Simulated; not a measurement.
# Si: electron bands under strain

Si in the cubic space group Fd3̄m, with a = 5.427 Å. Calculated with the LDA functional (a plane-wave cutoff of 420 eV and 6 × 6 × 6 k-points). Changes of the cell edges count from the unstrained cell. Each panel has its zero at its own valence-band top.

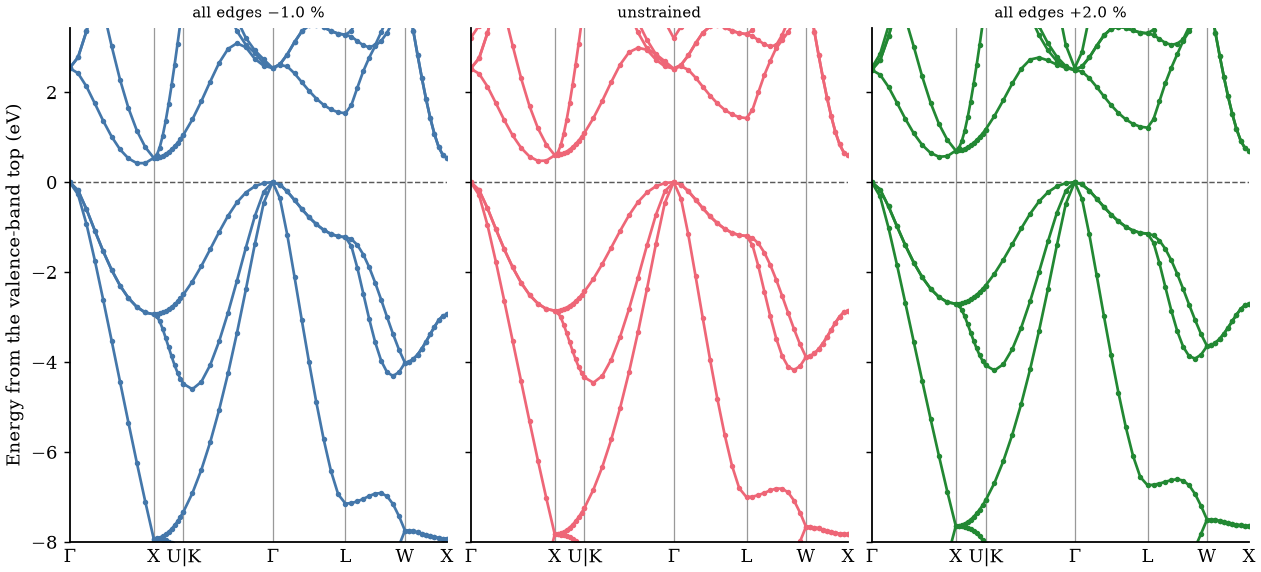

| cell | gap on the path (eV) | smallest vertical gap (eV) | valence top | conduction bottom |
| --- | --- | --- | --- | --- |
| all edges −1.0 % | 0.42 | 2.54 | Γ | between X and Γ (about 20 % of the way from X) |
| unstrained | 0.47 | 2.52 | Γ | between X and Γ (about 20 % of the way from X) |
| all edges +2.0 % | 0.56 | 2.36 | Γ | between X and Γ (about 20 % of the way from X) |

The gap on this path is largest at all edges +2.0 %, 0.56 eV, and smallest at all edges −1.0 %, 0.42 eV. Gaps from LDA tend to fall short of measured ones, often by a third or more.

The crystal structure behind this run, an ordinary form of Si, was measured under non-ambient conditions.

Measured cost of the runs behind these results (SCF and bands, LDA, Si, 2 atoms, k-mesh 6×6×6, cutoff 420 eV): 3 runs, 0.64 to 0.73 s each, on 14 threads of Arm Neoverse V2, shared host.
